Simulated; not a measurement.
# How the magnetic order of FeSb₂ melts

FeSb₂ in the orthorhombic space group Pnnm, with a = 5.823 Å, b = 6.523 Å and c = 3.194 Å. Classical Heisenberg spins (720 of them), simulated by Monte Carlo with exchange couplings computed with PBEsol.

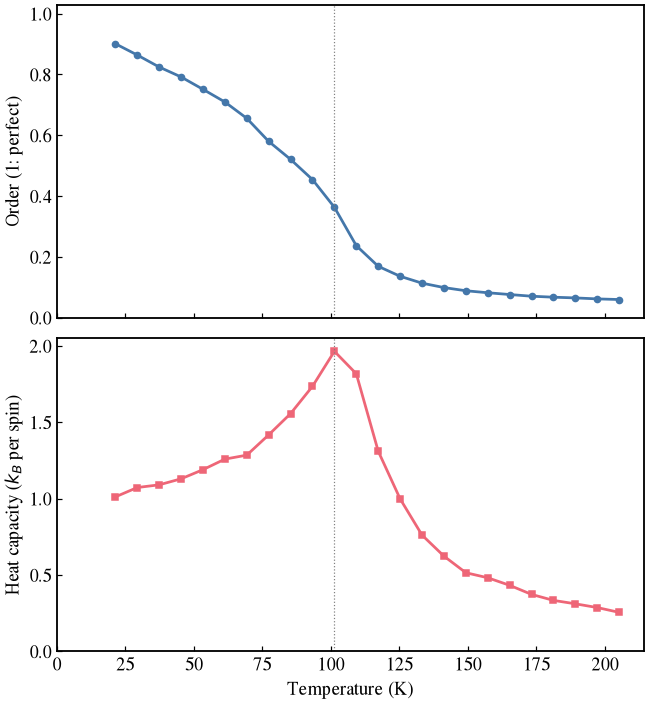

The heat capacity peaks near 101 K, where the antiferromagnetic order breaks down; the grid of temperatures makes this uncertain by some 8 K. Mean-field theory with the same couplings puts the transition at 173 K, about 70 % higher, because it leaves out the fluctuations of neighbouring spins. Couplings and temperature belong to the order that was computed; the real material may order differently. Above the peak a little order remains because the simulated piece of crystal is finite, and the scatter of the points is statistical. Towards low temperature the heat capacity tends to one k_B per spin, not to zero: the spins are classical vectors.

The run (SCF, exchange couplings and bands, from a saved state, PBEsol, spin-polarised, FeSb2, 6 atoms, k-mesh 6×6×10, cutoff 420 eV) took 16 min on 8 threads of Arm Neoverse V2, shared host. The earlier runs whose files it reads are not counted.
